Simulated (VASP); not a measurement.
## Mg3SbAs: accuracy against cost in the SCF solver and plane-wave cutoff

Aim: find what the SCF solver and plane-wave cutoff change for Mg3SbAs, and what they cost. The atoms are off their equilibrium sites, so that forces can be compared too. The series runs use PBE, on a cell relaxed with PBE. The SCF solver tried: ALGO = Normal; ALGO = Fast; ALGO = VeryFast; ALGO = All; ALGO = Damped; AMIX = 0.1, BMIX = 0.01; AMIX = 0.8; IMIX = 1, AMIX = 0.2. The plane-wave cutoff tried: ENCUT = 130; ENCUT = 160; ENCUT = 190; ENCUT = 210; ENCUT = 240; ENCUT = 270; ENCUT = 330; ENCUT = 420. The cell is invented: it takes the structure of a Materials Project entry for Mg3BiSb (space group 156 there), with some of its atoms replaced by other elements, volume scaled by an estimate. It may not be a known or stable phase.

Calculated with VASP 6.6.1; PBE; plane waves and PAW (Sb, As, Mg); invented cell.

## Step 1: The starting structure

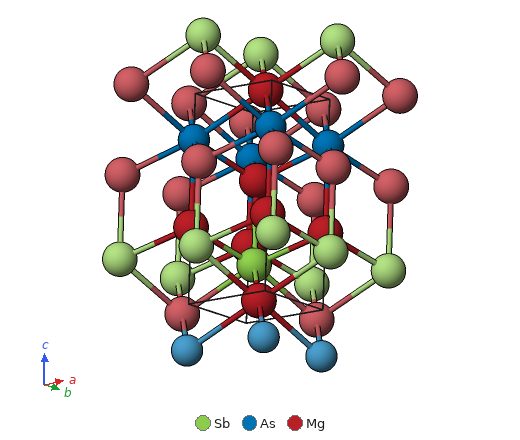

Start, viewed from a free direction; antimony green, arsenic blue, magnesium red. Some periodic images of atoms are drawn too.

Coordinates:

```xyz
5
Lattice="4.4217 0.0000 0.0000 -2.2109 3.8293 0.0000 0.0000 0.0000 6.9775" Properties=species:S:1:pos:R:3 pbc="T T T"
Sb    0.0000    2.5529    1.5704
As    0.0000    0.0000    5.4399
Mg    2.2109    1.2764    0.0313
Mg    0.0000    0.0000    2.5463
Mg    0.0000    2.5529    4.3669
```

## Step 2: Rough relaxation of the start cell

The start is only an estimate, so a cheap relaxation brings it near a minimum before any careful run. PBE, the usual starting point, adds the gradient of the density.

The input, INCAR:

```
SYSTEM = Mg3SbAs
PREC = Normal
ENCUT = 400
EDIFF = 1E-05
NELM = 60
ISMEAR = -1
SIGMA = 0.05
LREAL = .FALSE.
ALGO = Fast
GGA = PE
NBANDS = 14
LORBIT = 11
LWAVE = .FALSE.
LCHARG = .FALSE.
KPAR = 2
IBRION = 2
NSW = 40
ISIF = 3
EDIFFG = -0.04
```

The input, POSCAR:

```
Mg3SbAs
1.0
    4.4217060000      0.0000000000      0.0000000000
   -2.2108530000      3.8293100000      0.0000000000
    0.0000000000      0.0000000000      6.9774670000
Sb As Mg
1 1 3
Direct
    0.3333333300      0.6666666700      0.2250700000
    0.0000000000      0.0000000000      0.7796450000
    0.6666666700      0.3333333300      0.0044930000
    0.0000000000      0.0000000000      0.3649360000
    0.3333333300      0.6666666700      0.6258560000
```

The input, KPOINTS:

```
Automatic mesh
0
Gamma
4 4 3
0 0 0
```

The projector-augmented-wave data sets are Sb, As and Mg (PBE family, release 64).

Command:

```
mpirun -np 2 vasp_std
```

The log of the run:

```text
[banner, memory and clock lines left out]
running    2 mpi-ranks, on    1 nodes
 distrk:  each k-point on    1 cores,    2 groups
 distr:  one band on    1 cores,    1 groups

 POSCAR found type information on POSCAR SbAsMg
 POSCAR found :  3 types and       5 ions
 LDA part: xc-table for (Slater+PW92), standard interpolation
 POSCAR, INCAR and KPOINTS ok, starting setup
 FFT: planning ... GRIDC
 FFT: planning ... GRID_SOFT
 FFT: planning ... GRID
 WAVECAR not read
 entering main loop
       N       E                     dE             d eps       ncg     rms          rms(c)
DAV:   1     0.351346526524E+02    0.35135E+02   -0.46380E+03   252   0.717E+02
DAV:   2    -0.128206461492E+02   -0.47955E+02   -0.44212E+02   290   0.115E+02
DAV:   3    -0.161022601089E+02   -0.32816E+01   -0.31844E+01   318   0.301E+01
DAV:   4    -0.161468953274E+02   -0.44635E-01   -0.44601E-01   318   0.409E+00
DAV:   5    -0.161474294870E+02   -0.53416E-03   -0.53412E-03   330   0.510E-01    0.451E+00
RMM:   6    -0.154523480254E+02    0.69508E+00   -0.88793E-01   252   0.363E+00    0.258E+00
RMM:   7    -0.153476499584E+02    0.10470E+00   -0.65106E-01   252   0.319E+00    0.112E+00
RMM:   8    -0.153451027190E+02    0.25472E-02   -0.51569E-02   252   0.121E+00    0.222E-01
RMM:   9    -0.153440241839E+02    0.10785E-02   -0.98493E-03   252   0.514E-01    0.169E-01
RMM:  10    -0.153440495715E+02   -0.25388E-04   -0.13674E-03   252   0.229E-01    0.133E-01
RMM:  11    -0.153439675606E+02    0.82011E-04   -0.85425E-04   252   0.146E-01    0.429E-02
RMM:  12    -0.153439212381E+02    0.46323E-04   -0.11968E-04   252   0.630E-02    0.929E-03
RMM:  13    -0.153439225504E+02   -0.13123E-05   -0.19192E-05   194   0.287E-02
   1 F= -.15343923E+02 E0= -.15343786E+02  d E =-.153439E+02
 curvature:   0.00 expect dE= 0.000E+00 dE for cont linesearch  0.000E+00
 trial: gam= 0.00000 g(F)=  0.134E+00 g(S)=  0.311E-01 ort = 0.000E+00 (trialstep = 0.100E+01)
 search vector abs. value=  0.165E+00
 bond charge predicted
       N       E                     dE             d eps       ncg     rms          rms(c)
DAV:   1    -0.154830454255E+02   -0.13912E+00   -0.11481E+00   270   0.598E+00    0.649E-01
RMM:   2    -0.154681717521E+02    0.14874E-01   -0.66520E-02   252   0.146E+00    0.364E-01
RMM:   3    -0.154628002744E+02    0.53715E-02   -0.24255E-02   252   0.739E-01    0.792E-02
RMM:   4    -0.154627498571E+02    0.50417E-04   -0.19580E-03   252   0.298E-01    0.614E-02
RMM:   5    -0.154626900742E+02    0.59783E-04   -0.39020E-04   252   0.135E-01    0.369E-02
RMM:   6    -0.154626833615E+02    0.67127E-05   -0.11077E-04   256   0.697E-02    0.149E-02
RMM:   7    -0.154626856457E+02   -0.22842E-05   -0.19903E-05   196   0.304E-02
   2 F= -.15462686E+02 E0= -.15462491E+02  d E =-.118763E+00
[...]
3 F= -.15498767E+02 E0= -.15498436E+02  d E =-.154845E+00
[...]
4 F= -.15548711E+02 E0= -.15548355E+02  d E =-.499430E-01
[...]
5 F= -.15550492E+02 E0= -.15550132E+02  d E =-.517246E-01
[...]
6 F= -.15550483E+02 E0= -.15550121E+02  d E =-.517157E-01
[...]
7 F= -.15551914E+02 E0= -.15551543E+02  d E =-.143090E-02
[...]
8 F= -.15552560E+02 E0= -.15552179E+02  d E =-.207641E-02
 curvature:  -1.80 expect dE=-0.522E-03 dE for cont linesearch -0.116E-06
 trial: gam= 0.13345 g(F)=  0.233E-03 g(S)=  0.570E-04 ort = 0.110E-04 (trialstep = 0.156E+01)
 search vector abs. value=  0.326E-03
 bond charge predicted
       N       E                     dE             d eps       ncg     rms          rms(c)
DAV:   1    -0.155529322610E+02   -0.37109E-03   -0.39105E-03   288   0.379E-01    0.272E-02
RMM:   2    -0.155529287025E+02    0.35585E-05   -0.21503E-04   252   0.819E-02    0.138E-02
RMM:   3    -0.155529247655E+02    0.39370E-05   -0.37122E-05   219   0.345E-02
   9 F= -.15552925E+02 E0= -.15552541E+02  d E =-.365200E-03
 trial-energy change:   -0.000365  1 .order   -0.000364   -0.000455   -0.000273
 step:   3.9115(harm=  3.9115)  dis= 0.00698  next Energy=   -15.553129 (dE=-0.570E-03)
 reached required accuracy - stopping structural energy minimisation
```

Elapsed: 13 s, on 2 MPI ranks of Intel Xeon 6975P-C (Granite Rapids), shared host; peak memory 0.3 GiB; 18 s of CPU time.

The logs omit lines about the potential files and the build; timing stands in the text.

From OUTCAR (step 2):

```text
ion  position               nearest neighbor table
   1  0.333  0.667  0.225-   4 2.73   4 2.73   4 2.73   5 2.80   3 2.98   3 2.98   3 2.98
   2  0.000  0.000  0.780-   5 2.77   5 2.77   5 2.77   4 2.89   3 3.00   3 3.00   3 3.00
   3  0.667  0.333  0.004-   1 2.98   1 2.98   1 2.98   2 3.00   2 3.00   2 3.00   4 3.58   4 3.58
                             4 3.58
   4  0.000  0.000  0.365-   1 2.73   1 2.73   1 2.73   2 2.89   5 3.14   5 3.14   5 3.14   3 3.58
                             3 3.58   3 3.58
   5  0.333  0.667  0.626-   2 2.77   2 2.77   2 2.77   1 2.80   4 3.14   4 3.14   4 3.14

  LATTYP: Found a hexagonal cell.
 ALAT       =     4.4217060000
 C/A-ratio  =     1.5780033770

 Subroutine GETGRP returns: Found  6 space group operations
 (whereof  6 operations were pure point group operations)

The static configuration has the point symmetry C_3v.

 Found      9 irreducible k-points:

   k-points           NKPTS =      9   k-points in BZ     NKDIM =      9   number of bands    NBANDS=     14

   dimension x,y,z NGX =    24 NGY =   24 NGZ =   36
   dimension x,y,z NGXF=    48 NGYF=   48 NGZF=   72

   ENCUT  =  400.0 eV  29.40 Ry    5.42 a.u.   7.21  7.21 11.38*2*pi/ulx,y,z

   NELECT =      16.0000    total number of electrons

 k-points in reciprocal lattice and weights: Automatic mesh
   0.00000000  0.00000000  0.00000000       0.021
   0.25000000 -0.00000000  0.00000000       0.125
   0.50000000 -0.00000000  0.00000000       0.062
   0.25000000  0.25000000  0.00000000       0.125
   0.00000000  0.00000000  0.33333333       0.042
   0.25000000 -0.00000000  0.33333333       0.125
   0.00000000  0.25000000  0.33333333       0.125
   0.50000000 -0.00000000  0.33333333       0.125
   0.25000000  0.25000000  0.33333333       0.250

 average (electrostatic) potential at core
       1 -87.7227       2 -49.9769       3 -38.8083       4 -37.9336       5 -38.2272

 E-fermi :   4.0917

 k-point     1 :       0.0000    0.0000    0.0000
  band No.  band energies     occupation
    ...
      4       2.5998      2.00000
      5       2.5998      2.00000
      6       3.6818      1.99945
      7       3.6818      1.99945
      8       3.9253      1.93080
      9       4.2911      0.03642
     10       5.7954      0.00000
     11       7.2971      0.00000
     12       7.2971      0.00000
     13       8.2747      0.00000
    ...

 k-point     2 :       0.2500   -0.0000    0.0000
  band No.  band energies     occupation
    ...
      4       0.5092      2.00000
      5       1.4729      2.00000
      6       1.9790      2.00000
      7       3.2835      2.00000
      8       3.3969      2.00000
      9       5.2506      0.00000
     10       6.2593      0.00000
     11       6.9934      0.00000
     12       7.6032      0.00000
     13       7.8059      0.00000
    ...

 k-point     3 :       0.5000   -0.0000    0.0000
  band No.  band energies     occupation
    ...
      4       0.1821      2.00000
      5       0.7515      2.00000
      6       1.5631      2.00000
      7       1.8378      2.00000
      8       3.0810      2.00000
      9       4.5170      0.00040
     10       6.0166      0.00000
     11       6.3277      0.00000
     12       7.1499      0.00000
     13       9.2934      0.00000
    ...

  Total        0.0340661      0.0340661     -0.0420407      0.0000000     -0.0000000      0.0000000
  in kB        0.4524868      0.4524868     -0.5584104      0.0000000     -0.0000000      0.0000000
  external PRESSURE =       0.1155211 kB  Pullay stress =       0.0000000 kB

  energy-cutoff  :      400.00
  volume of cell :      120.62
      direct lattice vectors                 reciprocal lattice vectors
     4.463234654  0.000000000 -0.000000000     0.224052750  0.129356906 -0.000000000
    -2.231617327  3.865274877 -0.000000000    -0.000000000  0.258713813  0.000000000
     0.000000000 -0.000000000  6.991921856     0.000000000  0.000000000  0.143022193

 POSITION                                       TOTAL-FORCE (eV/Angst)
 -----------------------------------------------------------------------------------
     -0.00000      2.57685      1.52850         0.000000     -0.000000      0.005833
      0.00000     -0.00000      5.33285        -0.000000      0.000000     -0.009062
      2.23162      1.28842      6.92371         0.000000     -0.000000      0.029620
      0.00000     -0.00000      2.63291        -0.000000      0.000000     -0.027748
     -0.00000      2.57685      4.55779         0.000000     -0.000000      0.001358
 -----------------------------------------------------------------------------------
    total drift:                                0.000005     -0.000002     -0.000259

  FREE ENERGIE OF THE ION-ELECTRON SYSTEM (eV)
  ---------------------------------------------------
  free  energy   TOTEN  =       -15.5529247655 eV

  energy  without entropy=      -15.5521576595  energy(sigma->0) =      -15.55254121

 reached required accuracy - stopping structural energy minimisation

 total charge
# of ion       s       p       d       tot
------------------------------------------
    1        1.110   1.454   0.011   2.575
    2        1.206   1.601   0.010   2.817
    3        0.145   0.101   0.021   0.266
    4        0.182   0.143   0.026   0.351
    5        0.172   0.130   0.026   0.327
--------------------------------------------------
tot          2.815   3.429   0.094   6.338

[... 3 further parts left out ...]
```

The gap is read on the k-mesh alone, so it is an upper bound where the band edges lie off the mesh. This relaxation is a rough one on cheap settings, only to bring the start near its minimum. The run keeps the 6 symmetry operations of its start, so it cannot find a distortion of lower symmetry.

The steps of the relaxation:

```tsv
step	energy less that of the first step (eV)	largest force (eV/Å)	pressure (GPa)	volume (Å³)
1	0.0000	1.1249	1.37	118.14
2	-0.1188	0.6679	-0.37	121.63
3	-0.1548	0.3947	-1.71	124.97
4	-0.2048	0.1350	-0.21	121.01
5	-0.2066	0.0917	0.12	120.18
6	-0.2066	0.0865	0.17	120.08
7	-0.2080	0.0657	0.08	120.34
8	-0.2086	0.0487	-0.02	120.67
9	-0.2090	0.0296	0.01	120.62
```

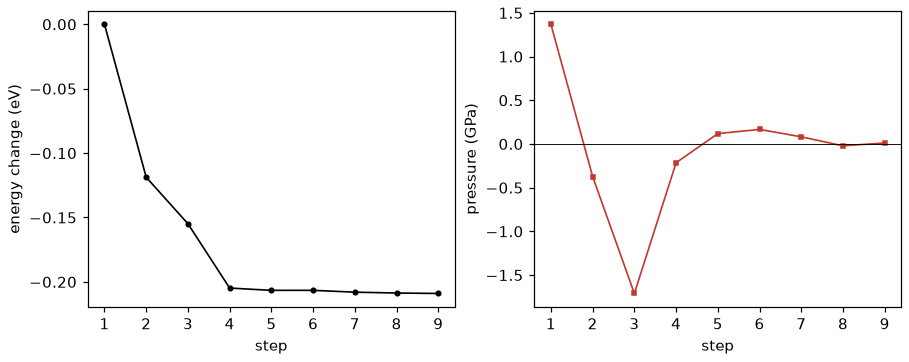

Energy and pressure along the relaxation.

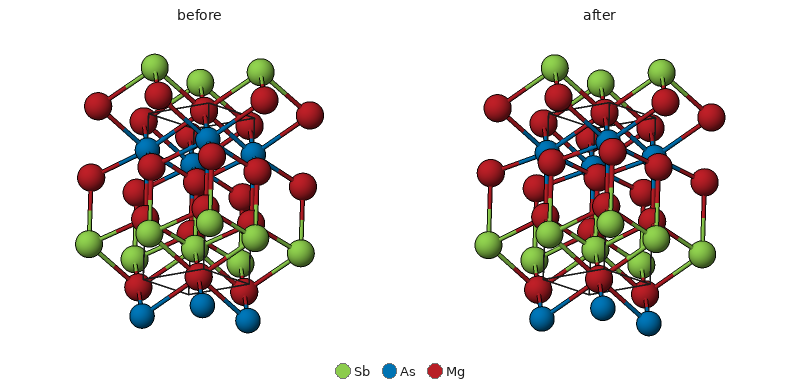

Before and after, at one scale.

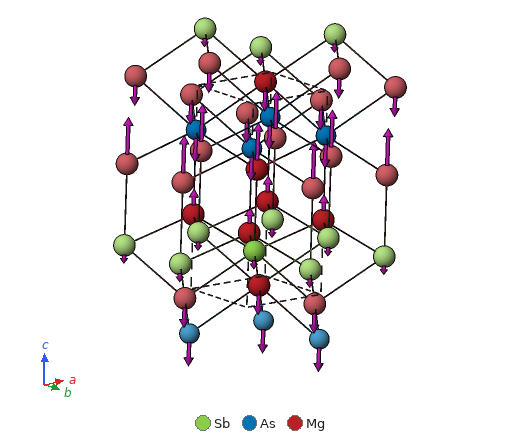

Displacements in the relaxation, exaggerated, measured against the changing cell; the longest in the cell stands for 0.18 Å. Some periodic images of atoms are drawn too.

```tsv
conventional cell, symmetrised	before	after	change
a (Å)	4.422	4.463	+0.9 %
b (Å)	4.422	4.463	+0.9 %
c (Å)	6.977	6.992	+0.2 %
volume (Å³/atom)	23.63	24.12	+2.1 %
```

The atoms that moved most (Å, as changes of fractional coordinates times the final cell):

```tsv
atom	dx	dy	dz	length
Mg5	0.000	0.000	0.182	0.182
As2	0.000	0.000	-0.118	0.118
Mg3	0.000	0.000	-0.100	0.100
Mg4	0.000	0.000	0.081	0.081
Sb1	0.000	0.000	-0.045	0.045
```

The relaxed structure:

```
Sb As Mg
1.0
     4.46323    0.00000    0.00000
    -2.23162    3.86527    0.00000
     0.00000    0.00000    6.99192
Sb As Mg
1 1 3
Direct
  0.33333 0.66667 0.21861
  0.00000 0.00000 0.76272
  0.66667 0.33333 0.99024
  0.00000 0.00000 0.37656
  0.33333 0.66667 0.65186
```

A gap read on the k-mesh alone can miss the band edges.

This step gave:

```
electrons                       : 16
bands                           : 14
irreducible k-points            : 9
symmetry operations             : 6
free energy (TOTEN)             : -15.55 eV
energy at zero smearing         : -15.55 eV
Fermi energy                    : 4.092 eV
pressure                        : 0.01155 GPa
metallic                        : no
valence top at k                : 0, 0, 0
conduction bottom at k          : 0, 0, 0
least direct gap at k           : 0, 0, 0
SCF cycles over all ionic steps : 50
gap on the k-mesh               : 0.3658 eV
least direct gap on the k-mesh  : 0.3658 eV
```

It ends with a largest force of 0.030 eV/Å and a pressure of 0.01 GPa.

## Step 3: SCF solver: ALGO = Normal

All solvers should reach one answer; they differ in cycles and robustness.

The input, INCAR:

```
SYSTEM = Mg3SbAs
PREC = Accurate
ENCUT = 400
EDIFF = 1E-06
NELM = 100
ISMEAR = -1
SIGMA = 0.05
LREAL = .FALSE.
ALGO = Normal
GGA = PE
NBANDS = 14
LORBIT = 11
LWAVE = .FALSE.
LCHARG = .FALSE.
KPAR = 2
ISIF = 2
```

The input, POSCAR:

```
Mg3SbAs
1.0
    4.4632346544      0.0000000000      0.0000000000
   -2.2316173272      3.8652748768      0.0000000000
    0.0000000000      0.0000000000      6.9919218561
Sb As Mg
1 1 3
Direct
    0.3354760000      0.6723880000      0.2200730000
   -0.0041690000     -0.0029660000      0.7575540000
    0.6652740000      0.3297350000      0.9972420000
    0.0000900000     -0.0051650000      0.3730790000
    0.3483210000      0.6939510000      0.6556730000
```

The input, KPOINTS:

```
Automatic mesh
0
Gamma
5 5 3
0 0 0
```

The structure was displaced a little from the last result, to break its symmetry.

Command:

```
mpirun -np 2 vasp_std
```

The log of the run:

```text
[... set-up lines as in an earlier step ...]
 entering main loop
       N       E                     dE             d eps       ncg     rms          rms(c)
DAV:   1     0.361015654471E+02    0.36102E+02   -0.44907E+03  1064   0.711E+02
DAV:   2    -0.132614189741E+02   -0.49363E+02   -0.44570E+02  1390   0.111E+02
DAV:   3    -0.163881288731E+02   -0.31267E+01   -0.31050E+01  1436   0.302E+01
DAV:   4    -0.164241321634E+02   -0.36003E-01   -0.35994E-01  1244   0.395E+00
DAV:   5    -0.164246242124E+02   -0.49205E-03   -0.49201E-03  1468   0.496E-01    0.445E+00
DAV:   6    -0.157079886526E+02    0.71664E+00   -0.97439E-01  1274   0.440E+00    0.267E+00
DAV:   7    -0.155934246261E+02    0.11456E+00   -0.50437E-01  1388   0.319E+00    0.111E+00
DAV:   8    -0.155909815380E+02    0.24431E-02   -0.26660E-02  1328   0.994E-01    0.124E-01
DAV:   9    -0.155909392232E+02    0.42315E-04   -0.52516E-03  1328   0.469E-01    0.101E-01
DAV:  10    -0.155909658974E+02   -0.26674E-04   -0.56391E-04  1340   0.126E-01    0.525E-02
DAV:  11    -0.155910075744E+02   -0.41677E-04   -0.92758E-05  1244   0.478E-02    0.282E-02
DAV:  12    -0.155910134751E+02   -0.59008E-05   -0.59367E-05  1412   0.379E-02    0.136E-02
DAV:  13    -0.155910088363E+02    0.46389E-05   -0.14600E-05  1364   0.253E-02    0.328E-03
DAV:  14    -0.155910091095E+02   -0.27318E-06   -0.61395E-06  1190   0.120E-02
   1 F= -.15591009E+02 E0= -.15590690E+02  d E =-.638522E-03
```

Wall time 18 s (2 MPI ranks); peak memory 0.44 GiB; 26 s of CPU time.

Parts of OUTCAR (step 3):

```text
  LATTYP: Found a hexagonal cell.
 ALAT       =     4.4632346544
 C/A-ratio  =     1.5665593224

 Subroutine GETGRP returns: Found  1 space group operations
 (whereof  1 operations were pure point group operations)

The static configuration has the point symmetry C_1 .

 Found     38 irreducible k-points:

   k-points           NKPTS =     38   k-points in BZ     NKDIM =     38   number of bands    NBANDS=     14

   dimension x,y,z NGX =    30 NGY =   30 NGZ =   48
   dimension x,y,z NGXF=    60 NGYF=   60 NGZF=   96

   ENCUT  =  400.0 eV  29.40 Ry    5.42 a.u.   7.28  7.28 11.40*2*pi/ulx,y,z

   NELECT =      16.0000    total number of electrons

 E-fermi :   4.0756

 k-point     1 :       0.0000    0.0000    0.0000
  band No.  band energies     occupation
    ...
      4       2.5049      2.00000
      5       2.7394      2.00000
      6       3.5783      1.99990
      7       3.6063      1.99983
      8       3.9255      1.90544
      9       4.3368      0.01071
     10       5.7371      0.00000
     11       7.2737      0.00000
     12       7.2992      0.00000
     13       8.3411      0.00000
    ...

 k-point     2 :       0.2000    0.0000    0.0000
  band No.  band energies     occupation
    ...
      4       0.9591      2.00000
      5       1.8622      2.00000
      6       2.2020      2.00000
      7       3.4271      2.00000
      8       3.5248      1.99997
      9       5.5048      0.00000
     10       6.1600      0.00000
     11       7.2415      0.00000
     12       7.6904      0.00000
     13       7.7584      0.00000
    ...

  Total        0.7988289     -0.3933381      0.3090516      0.0166832      0.3501845      0.0288459
  in kB       10.6105453     -5.2245631      4.1050160      0.2215965      4.6513690      0.3831494
  external PRESSURE =       3.1636661 kB  Pullay stress =       0.0000000 kB

  energy-cutoff  :      400.00
  volume of cell :      120.62
      direct lattice vectors                 reciprocal lattice vectors
     4.463234654  0.000000000  0.000000000     0.224052750  0.129356906  0.000000000
    -2.231617327  3.865274877  0.000000000     0.000000000  0.258713813  0.000000000
     0.000000000  0.000000000  6.991921856     0.000000000  0.000000000  0.143022193

 POSITION                                       TOTAL-FORCE (eV/Angst)
 -----------------------------------------------------------------------------------
     -0.00320      2.59896      1.53873         0.065800     -0.161814     -0.091437
      2.21963      3.85381      5.29676         0.092655      0.337235      0.161343
      2.23343      1.27452      6.97264         0.000448      0.082443     -0.119036
     -2.21969      3.84531      2.60854        -0.076825      0.204554      0.105843
      0.00601      2.68231      4.58441        -0.082079     -0.462417     -0.056713
 -----------------------------------------------------------------------------------
    total drift:                               -0.000018      0.000005     -0.000130

  FREE ENERGIE OF THE ION-ELECTRON SYSTEM (eV)
  ---------------------------------------------------
  free  energy   TOTEN  =       -15.5910091095 eV

  energy  without entropy=      -15.5903705872  energy(sigma->0) =      -15.59068985

 total charge
# of ion       s       p       d       tot
------------------------------------------
    1        1.112   1.456   0.011   2.579
    2        1.207   1.602   0.010   2.819
    3        0.148   0.100   0.020   0.268
    4        0.184   0.144   0.027   0.355
    5        0.175   0.131   0.026   0.332
--------------------------------------------------
tot          2.826   3.433   0.095   6.354

[... 7 further parts left out ...]
```

Spin-orbit coupling is off here; with elements this heavy it splits and shifts levels by tenths of an eV or more.

This step gave:

* SCF cycles: 14
* irreducible k-points: 38
* symmetry operations: 1
* free energy (TOTEN): -15.59 eV
* energy at zero smearing: -15.59 eV
* Fermi energy: 4.076 eV
* pressure: 0.3164 GPa
* conduction bottom at k: 0, -0.4, 0.3333
* gap on the k-mesh: 0.3890 eV
* least direct gap on the k-mesh: 0.4113 eV

The series starts at -3.1181 eV an atom and 0.32 GPa, after 14 cycles in 18 s.

(Part 1 of 4 ends here.)

[Lines on the potential files, build, host, timing and source positions are cut from VASP's logs without a mark.]

[Logs are printed without paths, hosts, clocks, repeated set-up lines and the standing remarks that a program may print on its own settings, such as how far it seeks lower states.]

[Hosts, paths, dates, database ids (printed as entryN), source tags and the programs' standing remarks are cut or masked in the printed files.]

[A measured line is paired with the nearest computed mode of its activity, which favours agreement.]

[In band tables of VASP the shares of atoms and orbitals are scaled to a sum of 1 inside the atoms' spheres.]
